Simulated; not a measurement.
**Field-gradient calculation of Li$_{3}$Ag$_{2}$Ge$_{3}$**

System: Li$_{3}$Ag$_{2}$Ge$_{3}$ (Pn-3m, 16 atoms in the cell).
Method: DFT, r2SCAN, plane-wave PAW, default files, scalar-relativistic, frozen cores, no spin polarisation.

The structure derives from a Materials Project entry. It belongs to a series of runs on one base structure; here: functional r2SCAN. Figures and captions count atoms from 1; the log counts them from 0 in places.

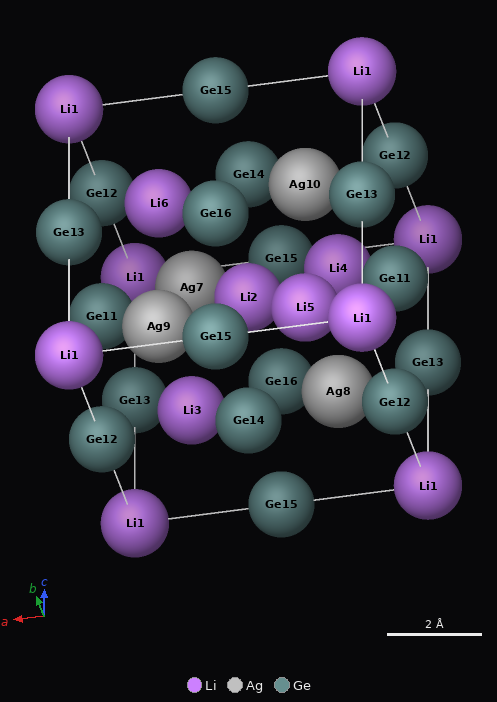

**Figure 1.** The structure as given in the input (spheres-only view of the cell of the calculation, seen at an oblique angle; atoms are numbered from 1 in the order of the input).

**The input**
```yaml
crystal:
  lattice:
    - [6.438664, 0.0, 0.0]
    - [0.0, 6.438664, 0.0]
    - [0.0, 0.0, 6.438664]
  atoms:
    - { symbol: Li, position: [0.0, 0.0, 0.0] }
    - { symbol: Li, position: [0.5, 0.5, 0.5] }
    - { symbol: Li, position: [0.75, 0.25, 0.25] }
    - { symbol: Li, position: [0.25, 0.25, 0.75] }
    - { symbol: Li, position: [0.25, 0.75, 0.25] }
    - { symbol: Li, position: [0.75, 0.75, 0.75] }
    - { symbol: Ag, position: [0.75, 0.25, 0.75] }
    - { symbol: Ag, position: [0.25, 0.25, 0.25] }
    - { symbol: Ag, position: [0.75, 0.75, 0.25] }
    - { symbol: Ag, position: [0.25, 0.75, 0.75] }
    - { symbol: Ge, position: [0.0, 0.5, 0.5] }
    - { symbol: Ge, position: [0.0, 0.5, 0.0] }
    - { symbol: Ge, position: [0.0, 0.0, 0.5] }
    - { symbol: Ge, position: [0.5, 0.5, 0.0] }
    - { symbol: Ge, position: [0.5, 0.0, 0.0] }
    - { symbol: Ge, position: [0.5, 0.0, 0.5] }
kpoints:
  mp_grid: { grid: [5, 5, 5] }
scf:
  occupations: { method: fermi_dirac, width: 0.05 }
hamiltonian:
  xc: r2scan
  pseudopotentials: { kind: paw, frozen_core: stored }
output:
  forces: true
  stress: true
  populations: true
  efg: { quadrupole_moments_barn: { Li: -0.0401, Ge: -0.196 } }
```

Machine: 1 thread of AMD EPYC (Zen 5), 64 GiB of memory available, shared host.

Run as:
```bash
dft run input.yaml --threads 1 --pin off --max-ram 3072MiB --backend cpu --events-out ev --progress --plain --runs-dir out
```

**Output**
```
Ag: output.efg is read without spin–orbit coupling, which moves field gradients at and beside such atoms by some per cent and up to a factor of two; PAW files take it under magnetization.noncollinear and magnetization.spin_orbit
Engine: dft, x86_64-unknown-linux-gnu
Pseudopotentials: kind: paw
Pseudopotential: Li, paw, valence charge 3, recommended cutoff 500 eV (meta_gga), Li.paw
Pseudopotential: Ag, paw, valence charge 19, recommended cutoff 500 eV (meta_gga), Ag.paw
Pseudopotential: Ge, paw, valence charge 14, recommended cutoff 500 eV (meta_gga), Ge.paw
Functional definition: r2SCAN
  parameter k0 = 0.174
  parameter k1 = 0.065
  parameter a1 = 4.9479
  exchange = r2scan_x(k0 = k0, k1 = k1, a1 = a1)
  correlation = r2scan_c
Crystal: 16 atoms, lattice volume = 266.924 Å³
Basis set: ecut = 500 eV, 6763 PW (Γ), exchange–correlation on 192×192×192 points (64 copies of the dense FFT grid, shifted against one another)
Bands: 107, of which v1, the nominal top of the filled ones, is band 89 counted from 1 (88 counted from 0)
Symmetry: 48 space group operations
Space group: Pn-3m (ITA 224), of the structure as read, at distance tolerance 6.4e-5 Å
k-points: 10 of 125
Non-local potential: Li, projectors of the file, l = 0: 3, l = 1: 2, l = 2: 1
Non-local potential: Ag, projectors of the file, l = 0: 3, l = 1: 2, l = 2: 2, l = 3: 1
Non-local potential: Ge, projectors of the file, l = 0: 2, l = 1: 2, l = 2: 3, l = 3: 1
PAW form: soft (Blöchl's): semilocal exchange-correlation on the pseudo side does not see the compensation charge
PAW frozen core: Ag, as the file was generated: the input asks for it (`frozen_core: stored`)
PAW frozen core: Ge, as the file was generated: the input asks for it (`frozen_core: stored`)
PAW one-centre angular grid: Li, 302 points (default); XC on 327 of its mesh's 2665 points in the sphere
PAW one-centre angular grid: Ag, 590 points (default); XC on 160 Gauss nodes
PAW one-centre angular grid: Ge, 590 points (default); XC on 160 Gauss nodes
Initial density: superposition of atomic densities (neutral atoms: chi_scale 0, normalization atom), corrected by the library's trained network
Initial wavefunctions: pseudopotential atomic-orbital guess
Functional: x = r2scan, c = r2scan; τ floored in thin density (d = 2e-4 eV/Å³)
SCF iter   1: F=—  HF=-57465.820727 eV  |F-HF|=—  |Δ(HF+E_count)|=         —  Δρ=7.20e-3  dr2=1.08e-1  dr2_τ=1.08e-2  ethr=1.77e-3  ⟨swp⟩=5.6  Hψ=3458  notcnv=0  defer=30
preconditioner: auto → Kerker (q_TF=auto, 2.550 Å⁻¹)  [metal: Δε(μ)=0.064 eV  Ē_g=17.754 eV  σ=0.050 eV  W_gap=0.29  n_scr=80 (ndim 8)  ℏωp=26.3 eV  f_vac=0.000  D(μ)=4.28/eV (n_scr^D=26)]
SCF iter   2: F=—  HF=-57465.946626 eV  |F-HF|=—  |Δ(HF+E_count)|=   1.26e-1  Δρ=3.32e-3  dr2=4.16e-2  dr2_τ=1.38e-3  ethr=6.06e-5  ⟨swp⟩=2.0  Hψ=2073  notcnv=0  defer=77
SCF iter   3: F=—  HF=-57465.947490 eV  |F-HF|=—  |Δ(HF+E_count)|=   8.64e-4  Δρ=2.03e-3  dr2=2.27e-2  dr2_τ=1.97e-4  ethr=2.34e-5  ⟨swp⟩=1.0  Hψ=993  notcnv=0  defer=77
SCF iter   4: F=—  HF=-57465.945417 eV  |F-HF|=—  |Δ(HF+E_count)|=   2.07e-3  Δρ=6.75e-4  dr2=1.94e-3  dr2_τ=4.39e-5  ethr=1.27e-5  ⟨swp⟩=2.0  Hψ=1418  notcnv=0  defer=77
SCF iter   5: F=—  HF=-57465.945251 eV  |F-HF|=—  |Δ(HF+E_count)|=   1.67e-4  Δρ=2.46e-4  dr2=2.06e-4  dr2_τ=6.94e-6  ethr=1.09e-6  ⟨swp⟩=2.0  Hψ=1665  notcnv=0  defer=77
SCF iter   6: F=—  HF=-57465.945256 eV  |F-HF|=—  |Δ(HF+E_count)|=   5.51e-6  Δρ=9.66e-5  dr2=3.32e-5  dr2_τ=9.54e-7  ethr=1.16e-7  ⟨swp⟩=2.0  Hψ=1845  notcnv=0  defer=77
SCF iter   7: F=—  HF=-57465.945506 eV  |F-HF|=—  |Δ(HF+E_count)|=   2.50e-4  Δρ=3.54e-5  dr2=4.15e-6  dr2_τ=7.55e-8  ethr=1.87e-8  ⟨swp⟩=2.0  Hψ=1730  notcnv=0  defer=77
SCF iter   8: F=—  HF=-57465.945509 eV  |F-HF|=—  |Δ(HF+E_count)|=   2.96e-6  Δρ=9.13e-6  dr2=2.83e-7  dr2_τ=6.32e-9  ethr=2.33e-9  ⟨swp⟩=2.0  Hψ=1729  notcnv=0  defer=77
SCF iter   9: F=-57465.945509 eV  HF=-57465.945509 eV  |F-HF|=1.16e-8  |Δ(HF+E_count)|=   5.89e-8  Δρ=2.76e-6  dr2=4.98e-8  dr2_τ=3.99e-10  ethr=5.62e-11  ⟨swp⟩=10.5  Hψ=4538  notcnv=0
SCF 1 converged in 9 iterations: F = -57465.945509 eV  dr2 = 4.98e-8
  greatest PAW one-centre occupation: 1.000 electrons in one spin orbital (limit 2), on the Ag atom at site 9 (counted from 0), in its partial waves of l = 0
```

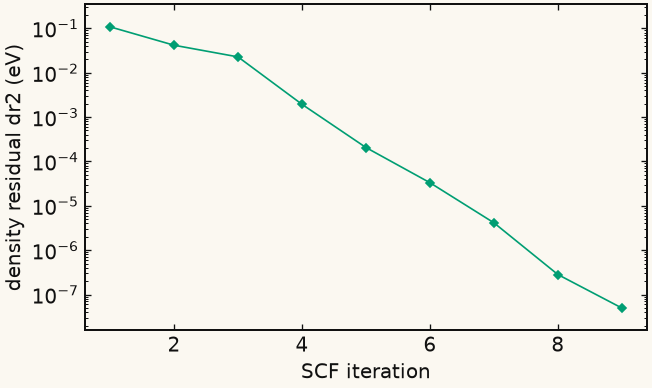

**Figure 2.** Convergence of the self-consistent field: density residual dr2 against the SCF iteration. The residual falls at every step.

```
SCF converged after 9 iterations
Free energy (F): -57465.945509 eV
Harris-Foulkes:  -57465.945509 eV  (|F-HF|=1.16e-8)
Internal energy: -57465.912418 eV  (E = F + TS)
E sigma→0 (E₀):  -57465.928963 eV
Entropy (-TS):   -0.033092 eV (-2.068 meV/atom)
Fermi energy:    10.231852 eV
--- Per-component energies (eV) ---
  E_band       = -2844.422726
  E_kinetic    = 2898.443070
  E_local      = -26939.381533  (includes V_loc(G=0)·N_el)
  E_nonlocal   = 2618.534403
  E_hartree    = 11872.513101
  E_xc         = -1190.156598
  E_vxc        = -1552.004788  (∫ρ·V_xc dr)
  E_paw        = -28005.695936  (= ΣΔE_a)
  E_vpaw       = -3722.136072  (= ΣTr[D̂ρ^β])
  E_aug_tail   = -0.000244  (compensation charges beyond the density's cutoff)
  E_vtau       = 107.110671  (kinetic-family band-sum trace: ∫τ·v_τ [+ j·A + Jᵃ·Aᵃ] dr)
  E_ewald      = -18720.168681
  E_smearing   = -0.033092  (= −TS)
  E_closure    = 0.000000  (closes the sum)
  Σ components = -57465.945509   (vs F -57465.945509, Δ=0.00e0)
--- Forces (eV/Å), atoms counted from 1 ---
  atom   1  Li    -0.00000000    -0.00000000    -0.00000000
  atom   2  Li     0.00000000     0.00000000     0.00000000
  atom   3  Li     0.00000000    -0.00000000     0.00000000
  atom   4  Li    -0.00000000    -0.00000000    -0.00000000
  atom   5  Li     0.00000000    -0.00000000     0.00000000
  atom   6  Li     0.00000000    -0.00000000     0.00000000
  atom   7  Ag     0.00000000     0.00000000    -0.00000000
  atom   8  Ag     0.00000000    -0.00000000    -0.00000000
  atom   9  Ag     0.00000000     0.00000000     0.00000000
  atom  10  Ag     0.00000000    -0.00000000     0.00000000
  atom  11  Ge     0.00000000     0.00000000     0.00000000
  atom  12  Ge     0.00000000     0.00000000    -0.00000000
  atom  13  Ge     0.00000000     0.00000000     0.00000000
  atom  14  Ge     0.00000000     0.00000000    -0.00000000
  atom  15  Ge     0.00000000     0.00000000     0.00000000
  atom  16  Ge     0.00000000    -0.00000000     0.00000000
  max |Σ_I F_I| component: 8.67e-19 eV/Å
--- Stress (GPa, compression-positive) ---
       -1.917072      -0.000000       0.000000
       -0.000000      -1.917072       0.000000
        0.000000       0.000000      -1.917072
  P = ⅓ Tr σ = -1.9171 GPa (-19.171 kbar)
--- PAW observables at the nuclei: V_zz in 10²¹ V/m², potentials from the cell's mean, atoms counted from 1 ---
  atom   1  Li V_zz =    +0.000000   η = 0.0000   by run symmetry: forbidden   C_q = -0.0000 MHz
            electrostatic potential = -171.380801 V   contact ρ = none
  atom   2  Li V_zz =    +0.000000   η = 0.0000   by run symmetry: forbidden   C_q = -0.0000 MHz
            electrostatic potential = -171.380801 V   contact ρ = none
  atom   3  Li V_zz =    +0.083108   η = 0.0000   by run symmetry: allowed   C_q = -0.0806 MHz
            electrostatic potential = -171.581483 V   contact ρ = none
  atom   4  Li V_zz =    +0.083108   η = 0.0000   by run symmetry: allowed   C_q = -0.0806 MHz
            electrostatic potential = -171.581483 V   contact ρ = none
  atom   5  Li V_zz =    +0.083108   η = 0.0000   by run symmetry: allowed   C_q = -0.0806 MHz
            electrostatic potential = -171.581483 V   contact ρ = none
  atom   6  Li V_zz =    +0.083108   η = 0.0000   by run symmetry: allowed   C_q = -0.0806 MHz
            electrostatic potential = -171.581483 V   contact ρ = none
  atom   7  Ag V_zz =    +4.897469   η = 0.0000   by run symmetry: allowed
            electrostatic potential = -7474.719631 V   contact ρ = none
  atom   8  Ag V_zz =    +4.897469   η = 0.0000   by run symmetry: allowed
            electrostatic potential = -7474.719631 V   contact ρ = none
  atom   9  Ag V_zz =    +4.897469   η = 0.0000   by run symmetry: allowed
            electrostatic potential = -7474.719631 V   contact ρ = none
  atom  10  Ag V_zz =    +4.897469   η = 0.0000   by run symmetry: allowed
            electrostatic potential = -7474.719631 V   contact ρ = none
  atom  11  Ge V_zz =    -9.168481   η = 0.0000   by run symmetry: allowed   C_q = +43.4518 MHz
            electrostatic potential = -4323.439995 V   contact ρ = none
  atom  12  Ge V_zz =    -9.168481   η = 0.0000   by run symmetry: allowed   C_q = +43.4518 MHz
            electrostatic potential = -4323.439995 V   contact ρ = none
  atom  13  Ge V_zz =    -9.168481   η = 0.0000   by run symmetry: allowed   C_q = +43.4518 MHz
            electrostatic potential = -4323.439995 V   contact ρ = none
  atom  14  Ge V_zz =    -9.168481   η = 0.0000   by run symmetry: allowed   C_q = +43.4518 MHz
            electrostatic potential = -4323.439995 V   contact ρ = none
  atom  15  Ge V_zz =    -9.168481   η = 0.0000   by run symmetry: allowed   C_q = +43.4518 MHz
            electrostatic potential = -4323.439995 V   contact ρ = none
  atom  16  Ge V_zz =    -9.168481   η = 0.0000   by run symmetry: allowed   C_q = +43.4518 MHz
            electrostatic potential = -4323.439995 V   contact ρ = none
--- Band table (eV; the first three rows and the last of 10) ---
  k-point 0: bands = ["-85.3094", "-85.3094", "-85.3094", "-85.3094", "-47.9068", "-47.9068", "-47.9066", "-47.9066", "-47.9066", "-47.9065", "-47.9065", "-47.9065", "-47.8947", "-47.8944", "-47.8944", "-47.8944", "-38.4812", "-38.4804", "-38.2719", "-38.2719", "-38.2719", "-38.2715", "-15.2989", "-15.2856", "-15.2856", "-15.2748", "-15.2748", "-15.2748", "-15.2731", "-15.2731", "-15.2731", "-15.2502", "-15.2502", "-15.2221", "-15.2136", "-15.2136", "-15.2136", "-15.2131", "-15.2131", "-15.2131", "-15.2130", "-15.2130", "-15.2130", "-15.2110", "-15.2110", "-15.2110", "-15.1981", "-15.1837", "-15.1837", "-15.1754", "-15.1754", "-15.1746", "-1.3412", "0.3849", "0.3849", "1.6067", "1.6067", "2.9973", "3.6164", "3.6164", "3.6164", "4.1368", "4.1368", "4.1368", "4.4988", "4.6124", "4.6124", "4.6124", "4.7363", "4.7363", "4.7363", "4.7364", "4.7364", "4.8466", "4.8466", "4.8466", "5.7774", "5.7774", "5.7774", "6.2656", "6.2656", "6.2656", "6.5673", "6.5673", "7.6101", "7.6101", "7.6101", "10.8877", "11.0761", "11.0761", "11.0761", "11.8438", "12.3709", "12.3709", "12.3709", "12.8858", "12.8858", "12.8858", "13.1985", "13.1985", "13.1985", "15.0932", "15.0932", "15.0932", "17.6756", "17.8428", "17.8428"]
  k-point 1: bands = ["-85.3094", "-85.3094", "-85.3094", "-85.3094", "-47.9068", "-47.9068", "-47.9066", "-47.9066", "-47.9066", "-47.9065", "-47.9065", "-47.9065", "-47.8946", "-47.8944", "-47.8944", "-47.8944", "-38.4812", "-38.4805", "-38.2719", "-38.2719", "-38.2718", "-38.2715", "-15.2967", "-15.2863", "-15.2816", "-15.2747", "-15.2742", "-15.2742", "-15.2733", "-15.2728", "-15.2728", "-15.2528", "-15.2479", "-15.2248", "-15.2139", "-15.2139", "-15.2135", "-15.2135", "-15.2134", "-15.2131", "-15.2130", "-15.2130", "-15.2130", "-15.2113", "-15.2113", "-15.2113", "-15.1972", "-15.1854", "-15.1834", "-15.1769", "-15.1755", "-15.1751", "-1.2217", "0.1498", "0.4782", "1.4594", "1.6604", "2.5504", "3.7046", "3.7046", "4.0391", "4.1693", "4.1693", "4.3372", "4.5113", "4.5248", "4.5248", "4.6565", "4.6842", "4.6842", "4.6952", "4.7467", "4.7756", "4.7861", "4.7861", "4.8361", "5.5634", "5.6466", "5.6466", "6.1290", "6.1990", "6.5072", "6.5072", "7.6954", "7.7040", "7.7040", "7.8656", "10.2010", "10.2453", "10.2453", "11.6050", "12.0090", "12.4612", "12.5297", "12.7478", "12.7478", "12.9622", "13.2847", "13.2847", "13.5943", "14.0528", "14.0528", "14.8608", "14.8608", "16.6390", "16.8765", "17.5729"]
  k-point 2: bands = ["-85.3094", "-85.3094", "-85.3094", "-85.3094", "-47.9067", "-47.9067", "-47.9067", "-47.9066", "-47.9066", "-47.9066", "-47.9065", "-47.9065", "-47.8946", "-47.8945", "-47.8944", "-47.8944", "-38.4810", "-38.4807", "-38.2719", "-38.2719", "-38.2717", "-38.2716", "-15.2922", "-15.2883", "-15.2743", "-15.2738", "-15.2731", "-15.2731", "-15.2725", "-15.2725", "-15.2716", "-15.2605", "-15.2413", "-15.2322", "-15.2144", "-15.2144", "-15.2141", "-15.2141", "-15.2131", "-15.2131", "-15.2131", "-15.2131", "-15.2127", "-15.2119", "-15.2116", "-15.2116", "-15.1944", "-15.1898", "-15.1822", "-15.1799", "-15.1757", "-15.1756", "-0.8777", "-0.3682", "0.7410", "1.1113", "1.8238", "2.1093", "3.9436", "3.9436", "4.2325", "4.2325", "4.2870", "4.2870", "4.3527", "4.5236", "4.5566", "4.5566", "4.5625", "4.5923", "4.7289", "4.7289", "4.7737", "4.7916", "4.8149", "5.0474", "5.0731", "5.5152", "5.5152", "5.5856", "6.7931", "6.7931", "7.1681", "7.9943", "8.1273", "8.1273", "9.1067", "9.1067", "9.3671", "9.7867", "10.2383", "11.3820", "12.3917", "12.4804", "13.4951", "13.4951", "13.5168", "13.5205", "13.9467", "13.9467", "14.3839", "14.3839", "14.9179", "15.2188", "15.7459", "15.7459", "16.3786"]
  k-point 9: bands = ["-85.3094", "-85.3094", "-85.3094", "-85.3094", "-47.9068", "-47.9068", "-47.9067", "-47.9065", "-47.9065", "-47.9065", "-47.9065", "-47.9065", "-47.8946", "-47.8944", "-47.8944", "-47.8944", "-38.4810", "-38.4807", "-38.2719", "-38.2719", "-38.2719", "-38.2713", "-15.2736", "-15.2729", "-15.2719", "-15.2719", "-15.2710", "-15.2707", "-15.2707", "-15.2683", "-15.2683", "-15.2565", "-15.2565", "-15.2498", "-15.2151", "-15.2151", "-15.2149", "-15.2145", "-15.2144", "-15.2144", "-15.2132", "-15.2132", "-15.2132", "-15.2131", "-15.2130", "-15.2130", "-15.1892", "-15.1867", "-15.1867", "-15.1832", "-15.1832", "-15.1820", "-0.1289", "0.1450", "0.1450", "0.9427", "0.9427", "1.0837", "4.0988", "4.0988", "4.1352", "4.1752", "4.1752", "4.2978", "4.3849", "4.3913", "4.3913", "4.7421", "4.7421", "4.7586", "4.7610", "4.7610", "4.7800", "4.7808", "4.7808", "4.9863", "5.1408", "5.1408", "5.2154", "6.1865", "8.0606", "8.0606", "8.5148", "8.6486", "8.9791", "8.9791", "9.3226", "9.3226", "10.3128", "10.3128", "10.5414", "10.7814", "10.7814", "10.9853", "10.9853", "11.1295", "12.1467", "12.7790", "12.9123", "12.9123", "13.0378", "13.0378", "16.2138", "16.4485", "16.4485", "16.4515", "17.0781"]
--- Löwdin populations: 16 sites ---
  site symbol       q [e]
     0     Li      2.4612
     1     Li      2.4612
     2     Li      2.3664
     3     Li      2.3664
     4     Li      2.3664
     5     Li      2.3664
     6     Ag     18.3869
     7     Ag     18.3869
     8     Ag     18.3869
     9     Ag     18.3869
    10     Ge     14.8490
    11     Ge     14.8490
    12     Ge     14.8490
    13     Ge     14.8490
    14     Ge     14.8490
    15     Ge     14.8490
  spilling = 0.005452 (of n_electrons = 178.000000)
```

**File populations.tsv**
```
# site	symbol	l	j	q
# orbitals = lowdin
# n_electrons = 178.000000
# spilling = 0.005452
0	Li	0_1S	-	1.965599
0	Li	0_2S	-	0.495614
1	Li	0_1S	-	1.965599
1	Li	0_2S	-	0.495614
2	Li	0_1S	-	1.964130
2	Li	0_2S	-	0.402250
3	Li	0_1S	-	1.964130
3	Li	0_2S	-	0.402250
4	Li	0_1S	-	1.964130
4	Li	0_2S	-	0.402250
5	Li	0_1S	-	1.964130
5	Li	0_2S	-	0.402250
6	Ag	0_4S	-	1.982317
6	Ag	0_5S	-	0.655299
6	Ag	1_4P	-	5.994969
6	Ag	2_4D	-	9.754318
7	Ag	0_4S	-	1.982317
7	Ag	0_5S	-	0.655299
7	Ag	1_4P	-	5.994969
7	Ag	2_4D	-	9.754318
8	Ag	0_4S	-	1.982317
8	Ag	0_5S	-	0.655299
8	Ag	1_4P	-	5.994969
8	Ag	2_4D	-	9.754318
9	Ag	0_4S	-	1.982317
9	Ag	0_5S	-	0.655299
9	Ag	1_4P	-	5.994969
9	Ag	2_4D	-	9.754318
10	Ge	0_4S	-	1.684377
10	Ge	1_4P	-	3.165812
10	Ge	2_3D	-	9.998797
11	Ge	0_4S	-	1.684377
11	Ge	1_4P	-	3.165812
11	Ge	2_3D	-	9.998797
12	Ge	0_4S	-	1.684377
12	Ge	1_4P	-	3.165812
12	Ge	2_3D	-	9.998797
13	Ge	0_4S	-	1.684377
13	Ge	1_4P	-	3.165812
13	Ge	2_3D	-	9.998797
14	Ge	0_4S	-	1.684377
14	Ge	1_4P	-	3.165812
14	Ge	2_3D	-	9.998797
15	Ge	0_4S	-	1.684377
15	Ge	1_4P	-	3.165812
15	Ge	2_3D	-	9.998797
```

**Key numbers**

| quantity | value |
| --- | --- |
| outcome | converged |
| space group (tolerance 0.01 Å) | Pn-3m (224) |
| electrons treated | 178 |
| free energy | −57465.9455 eV |
| Fermi energy | 10.232 eV |
| pressure | −1.92 GPa |
| field gradient V_zz (10²¹ V/m²) | Li 0.0000, Li 0.0000, Li 0.0831, Li 0.0831, Li 0.0831, Li 0.0831, Ag 4.90, Ag 4.90 (the first 8 of 16 sites) |
| largest force (length of the vector), held atoms and coordinates included | under 0.001 eV/Å |
| wall time | 15 s |
| peak memory | 1.1 GiB |

The program warns: the field gradients leave out spin–orbit coupling.
